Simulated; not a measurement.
**Single-point calculation of Cu₃Sn**

- system: Cu₃Sn (P6₃/mmc, 8 atoms in the cell)
- method: DFT PBEsol, scalar-relativistic, plane waves, PAW, no spin polarisation

The structure derives from a Materials Project entry. Figures and captions count atoms from 1; the log counts them from 0 in places.

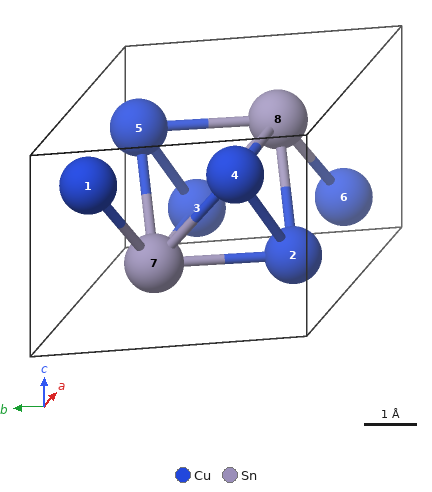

**Figure 1.** The input geometry (ball-and-stick view of the cell of the calculation, seen at an oblique angle; atoms are numbered from 1 in the order of the input). An atom can appear more than once, as a periodic image.

### The input
```yaml
crystal:
  lattice:
    - [5.4538865088, 0.0, 0.0]
    - [-2.7269432544, 4.723204266, 0.0]
    - [0.0, 0.0, 4.2924096085]
  atoms:
    - { symbol: Cu, position: [0.1561243542, 0.8438756458, 0.75] }
    - { symbol: Cu, position: [0.3122487083, 0.1561243542, 0.25] }
    - { symbol: Cu, position: [0.8438756458, 0.6877512917, 0.25] }
    - { symbol: Cu, position: [0.1561243542, 0.3122487083, 0.75] }
    - { symbol: Cu, position: [0.6877512917, 0.8438756458, 0.75] }
    - { symbol: Cu, position: [0.8438756458, 0.1561243542, 0.25] }
    - { symbol: Sn, position: [0.3333333333, 0.6666666667, 0.25] }
    - { symbol: Sn, position: [0.6666666667, 0.3333333333, 0.75] }
basis:
  ecutwfc: 420
kpoints:
  mp_grid: { grid: [6, 6, 8] }
hamiltonian:
  xc: pbesol
scf:
  occupations: { method: gaussian, width: 0.15 }
output:
  forces: true
  stress: true
  eigenvalues: true
```

Run on 2 threads of Arm Neoverse V1, 24 GiB of memory available, shared host.

Launch command:
```bash
dft run input.yaml --threads 2 --pin off --max-ram 5120MiB --backend cpu --events-out ev --progress --plain --runs-dir out
```

### Log
```
Engine: dft, aarch64-unknown-linux-gnu
Pseudopotentials: kind: paw
Pseudopotential: Cu, paw, valence charge 19, recommended cutoff 420 eV (normal), Cu.paw
Pseudopotential: Sn, paw, valence charge 14, recommended cutoff 420 eV (normal), Sn.paw
Functional definition: PBEsol
  exchange = pbesol_x
  correlation = pbesol_c
Crystal: 8 atoms, lattice volume = 110.572 Å³
Basis set: ecut = 420 eV, 2145 PW (Γ), exchange–correlation on 80×80×60 points (8 copies of the dense FFT grid, shifted against one another)
Bands: 86, of which v1, the nominal top of the filled ones, is band 71 counted from 1 (70 counted from 0)
Symmetry: 24 space group operations
Space group: P63/mmc (ITA 194), of the structure as read, at distance tolerance 4.8e-5 Å
k-points: 35 of 288
Non-local potential: Cu, projectors of the file, l = 0: 3, l = 1: 2, l = 2: 3, l = 3: 1
Non-local potential: Sn, projectors of the file, l = 0: 2, l = 1: 2, l = 2: 2, l = 3: 2
PAW form: soft (Blöchl's): semilocal exchange-correlation on the pseudo side does not see the compensation charge
PAW frozen core: Cu, regenerated for the run's functional, and the local potential with it (the file was generated under x = pbe(κ = 0.804, μ = 0.2195149727645171), c = pbe(β = 0.06672455060314922))
PAW frozen core: Sn, regenerated for the run's functional, and the local potential with it (the file was generated under x = pbe(κ = 0.804, μ = 0.2195149727645171), c = pbe(β = 0.06672455060314922))
PAW one-centre angular grid: Cu, 590 points (default); XC on 64 Gauss nodes
PAW one-centre angular grid: Sn, 590 points (default); XC on 64 Gauss nodes
Initial density: superposition of atomic densities (neutral atoms: chi_scale 0, normalization atom), corrected by the library's trained network
Initial wavefunctions: pseudopotential atomic-orbital guess
Functional: x = pbesol(κ = 0.804, μ = 0.12345679012345678), c = pbesol(β = 0.046)
SCF iter   1: F=—  HF=-51432.355639 eV  |F-HF|=—  |Δ(HF+E_count)|=         —  Δρ=1.49e-2  dr2=1.30e-1  ethr=1.77e-3  ⟨swp⟩=5.2  Hψ=10636  notcnv=0  defer=73
preconditioner: auto → Kerker (q_TF=auto, 2.844 Å⁻¹)  [metal: Δε(μ)=0.126 eV  Ē_g=13.156 eV  σ=0.150 eV  W_gap=0.39  n_scr=44 (ndim 8)  ℏωp=34.2 eV  f_vac=0.000  D(μ)=2.01/eV (n_scr^D=8)]
SCF iter   2: F=—  HF=-51432.327627 eV  |F-HF|=—  |Δ(HF+E_count)|=   2.80e-2  Δρ=1.84e-3  dr2=2.33e-3  ethr=9.17e-5  ⟨swp⟩=2.0  Hψ=4803  notcnv=0  defer=106
SCF iter   3: F=—  HF=-51432.326175 eV  |F-HF|=—  |Δ(HF+E_count)|=   1.45e-3  Δρ=1.80e-3  dr2=2.47e-3  ethr=1.64e-6  ⟨swp⟩=2.0  Hψ=4499  notcnv=0  defer=106
SCF iter   4: F=—  HF=-51432.325399 eV  |F-HF|=—  |Δ(HF+E_count)|=   7.76e-4  Δρ=2.06e-4  dr2=6.38e-5  ethr=1.64e-6  ⟨swp⟩=2.7  Hψ=4475  notcnv=0  defer=106
SCF iter   5: F=—  HF=-51432.325445 eV  |F-HF|=—  |Δ(HF+E_count)|=   4.60e-5  Δρ=7.90e-5  dr2=1.42e-5  ethr=4.50e-8  ⟨swp⟩=2.0  Hψ=3976  notcnv=0  defer=106
SCF iter   6: F=—  HF=-51432.325441 eV  |F-HF|=—  |Δ(HF+E_count)|=   3.48e-6  Δρ=2.70e-5  dr2=1.49e-6  ethr=9.99e-9  ⟨swp⟩=2.0  Hψ=3991  notcnv=0  defer=106
SCF iter   7: F=—  HF=-51432.325441 eV  |F-HF|=—  |Δ(HF+E_count)|=   1.02e-7  Δρ=9.34e-6  dr2=1.82e-7  ethr=1.05e-9  ⟨swp⟩=2.0  Hψ=4382  notcnv=0  defer=106
SCF iter   8: F=-51432.325441 eV  HF=-51432.325441 eV  |F-HF|=3.40e-9  |Δ(HF+E_count)|=   5.03e-8  Δρ=1.68e-6  dr2=4.73e-9  ethr=7.04e-11  ⟨swp⟩=8.9  Hψ=13290  notcnv=0
SCF 1 converged in 8 iterations: F = -51432.325441 eV  dr2 = 4.73e-9
  greatest PAW one-centre occupation: 1.000 electrons in one spin orbital (limit 2), on the Cu atom at site 4 (counted from 0), in its partial waves of l = 0
```

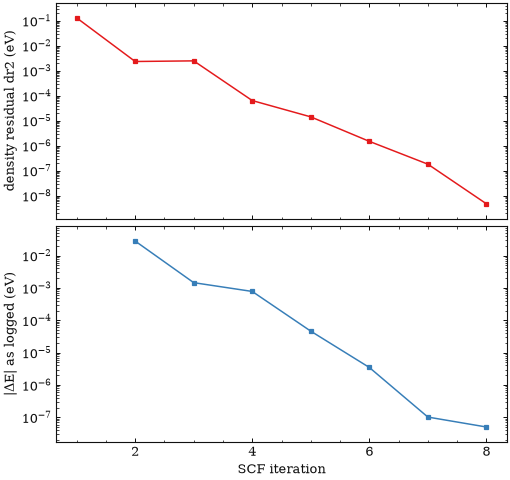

**Figure 2.** Convergence of the self-consistent field: density residual dr2 and size of the energy change against the SCF iteration. The residual falls almost steadily, with no more than small rises.

```
SCF converged after 8 iterations
Free energy (F): -51432.325441 eV
Harris-Foulkes:  -51432.325441 eV  (|F-HF|=3.40e-9)
Internal energy: -51432.303090 eV  (E = F + TS)
E sigma→0 (E₀):  -51432.314266 eV
Entropy (-TS):   -0.022351 eV (-2.794 meV/atom)
Fermi energy:    16.702702 eV
--- Per-component energies (eV) ---
  E_band       = -2224.050513
  E_kinetic    = 2183.055050
  E_local      = -27469.065060  (includes V_loc(G=0)·N_el)
  E_nonlocal   = 2304.421142
  E_hartree    = 12542.871316
  E_xc         = -1293.253918
  E_vxc        = -887.707849  (∫ρ·V_xc dr)
  E_paw        = -17907.777051  (= ΣΔE_a)
  E_vpaw       = -3440.501255  (= ΣTr[D̂ρ^β])
  E_aug_tail   = 0.001394  (compensation charges beyond the density's cutoff)
  E_ewald      = -21794.362856
  E_core_change = 1.806893  (= ΣΔE_core)
  E_smearing   = -0.022351  (= −TS)
  E_closure    = 0.000000  (closes the sum)
  Σ components = -51432.325441   (vs F -51432.325441, Δ=0.00e0)
--- Forces (eV/Å), atoms counted from 1 ---
  atom   1  Cu     0.00131065    -0.00075670     0.00000000
  atom   2  Cu     0.00131065     0.00075670    -0.00000000
  atom   3  Cu    -0.00000000    -0.00151341     0.00000000
  atom   4  Cu    -0.00000000     0.00151341    -0.00000000
  atom   5  Cu    -0.00131065    -0.00075670     0.00000000
  atom   6  Cu    -0.00131065     0.00075670    -0.00000000
  atom   7  Sn     0.00000000     0.00000000     0.00000000
  atom   8  Sn    -0.00000000    -0.00000000    -0.00000000
  max |Σ_I F_I| component: 2.34e-17 eV/Å
--- Stress (GPa, compression-positive) ---
        0.025952       0.000000      -0.000000
       -0.000000       0.025952      -0.000000
       -0.000000      -0.000000      -0.012304
  P = ⅓ Tr σ = 0.0132 GPa (0.132 kbar)
--- Band table (eV; the first three rows and the last of 35) ---
  k-point 0: bands = ["-96.0739", "-96.0682", "-96.0682", "-96.0669", "-96.0647", "-96.0647", "-53.6336", "-53.6317", "-53.6317", "-53.6241", "-53.6241", "-53.6191", "-53.6140", "-53.6140", "-53.6049", "-53.5991", "-53.5928", "-53.5844", "-53.5844", "-53.5737", "-53.5581", "-53.5581", "-53.5550", "-53.5550", "-4.9124", "-4.8990", "-4.8990", "-4.8920", "-4.8920", "-4.8858", "-4.8858", "-4.8779", "-4.8522", "-4.8522", "4.9755", "8.8270", "11.4682", "11.4682", "11.7375", "11.7375", "11.7543", "11.7697", "11.9996", "12.3333", "12.3333", "12.6347", "12.6347", "12.8429", "13.0053", "13.0646", "13.1947", "13.1947", "13.2996", "13.2996", "13.5911", "13.7332", "13.7332", "13.8250", "13.8250", "13.8495", "13.8495", "13.9542", "13.9542", "14.2931", "14.4004", "14.4109", "14.4432", "14.8514", "14.9134", "14.9134", "15.7024", "15.7024", "17.5412", "19.7554", "21.1133", "21.1133", "21.8679", "21.8679", "22.1877", "22.1889", "23.9710", "23.9710", "24.0314", "24.0881", "24.0881", "25.2520"]
  k-point 1: bands = ["-96.0737", "-96.0680", "-96.0680", "-96.0672", "-96.0648", "-96.0648", "-53.6337", "-53.6337", "-53.6318", "-53.6256", "-53.6256", "-53.6184", "-53.6106", "-53.6106", "-53.6051", "-53.5999", "-53.5927", "-53.5843", "-53.5843", "-53.5753", "-53.5580", "-53.5580", "-53.5551", "-53.5551", "-4.9084", "-4.9052", "-4.9052", "-4.8948", "-4.8948", "-4.8787", "-4.8787", "-4.8765", "-4.8516", "-4.8516", "5.1042", "8.7577", "11.5526", "11.5526", "11.6197", "11.6822", "11.7655", "11.7655", "11.9175", "12.3645", "12.3645", "12.6389", "12.6389", "12.7334", "13.0505", "13.2563", "13.2815", "13.2815", "13.2863", "13.2863", "13.3617", "13.7173", "13.7173", "13.7335", "13.7335", "13.9274", "13.9274", "13.9410", "13.9410", "14.2969", "14.3757", "14.3918", "14.3965", "14.8467", "14.8467", "14.8675", "15.6720", "15.6720", "18.4249", "18.8054", "20.4364", "20.4364", "20.9381", "20.9381", "21.1320", "23.4638", "24.7166", "24.7166", "25.2910", "25.2910", "25.3257", "25.6378"]
  k-point 2: bands = ["-96.0729", "-96.0679", "-96.0677", "-96.0677", "-96.0652", "-96.0652", "-53.6366", "-53.6366", "-53.6292", "-53.6292", "-53.6269", "-53.6162", "-53.6060", "-53.6037", "-53.6037", "-53.6021", "-53.5924", "-53.5847", "-53.5847", "-53.5796", "-53.5577", "-53.5577", "-53.5555", "-53.5555", "-4.9127", "-4.9127", "-4.9016", "-4.9016", "-4.8981", "-4.8736", "-4.8685", "-4.8685", "-4.8509", "-4.8509", "5.4855", "8.4496", "11.1337", "11.3348", "11.7670", "11.7670", "11.8427", "11.8427", "12.1206", "12.4515", "12.4515", "12.6604", "12.6604", "12.6850", "12.9703", "13.1824", "13.2310", "13.2310", "13.4578", "13.4578", "13.6697", "13.6697", "13.7129", "13.7254", "13.7254", "13.9359", "13.9359", "13.9825", "13.9825", "14.1891", "14.3100", "14.3852", "14.4290", "14.6492", "14.6492", "14.8853", "15.5485", "15.5485", "17.5819", "19.2407", "19.4024", "19.4024", "19.7155", "19.7155", "20.8560", "25.6360", "25.6361", "25.6864", "26.4041", "27.1176", "27.1176", "27.2945"]
  k-point 34: bands = ["-96.0699", "-96.0699", "-96.0670", "-96.0670", "-96.0665", "-96.0665", "-53.6357", "-53.6357", "-53.6339", "-53.6339", "-53.6126", "-53.6126", "-53.6098", "-53.6098", "-53.5911", "-53.5911", "-53.5900", "-53.5900", "-53.5843", "-53.5843", "-53.5640", "-53.5640", "-53.5576", "-53.5576", "-4.8970", "-4.8970", "-4.8862", "-4.8862", "-4.8820", "-4.8820", "-4.8683", "-4.8683", "-4.8676", "-4.8676", "7.9001", "7.9001", "9.8896", "9.8896", "10.5512", "10.5512", "12.0555", "12.0555", "12.4790", "12.4790", "12.5306", "12.5306", "12.7399", "12.7399", "12.8362", "12.8362", "13.0172", "13.0172", "13.2837", "13.2837", "13.3733", "13.3733", "13.7731", "13.7731", "13.7938", "13.7938", "13.9740", "13.9740", "13.9820", "13.9820", "14.0980", "14.0980", "14.3075", "14.3075", "14.4558", "14.4558", "17.4805", "17.4805", "19.0909", "19.0909", "19.2707", "19.2707", "24.1558", "24.1558", "24.4859", "24.4859", "24.7869", "24.7869", "25.6759", "25.6759", "26.1846", "26.1846"]
```

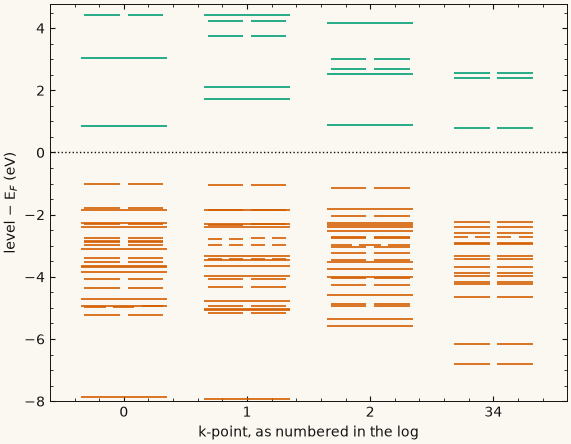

**Figure 3.** Kohn–Sham levels near the Fermi level (dotted) at the few k-points that the log prints; levels within 0.02 eV of each other stand side by side. The system is metallic on the full mesh.

### Summary

```csv
quantity,value
outcome,converged
space group (tolerance 0.01 Å),P6₃/mmc (194)
electrons treated,142
free energy,−51432.3254 eV
Fermi energy,16.703 eV
gap on the k-point mesh,none (metallic)
pressure,0.01 GPa
largest force (length of the vector),0.002 eV/Å
wall time,14 s (CPU time 28 s)
peak memory,0.58 GiB
```
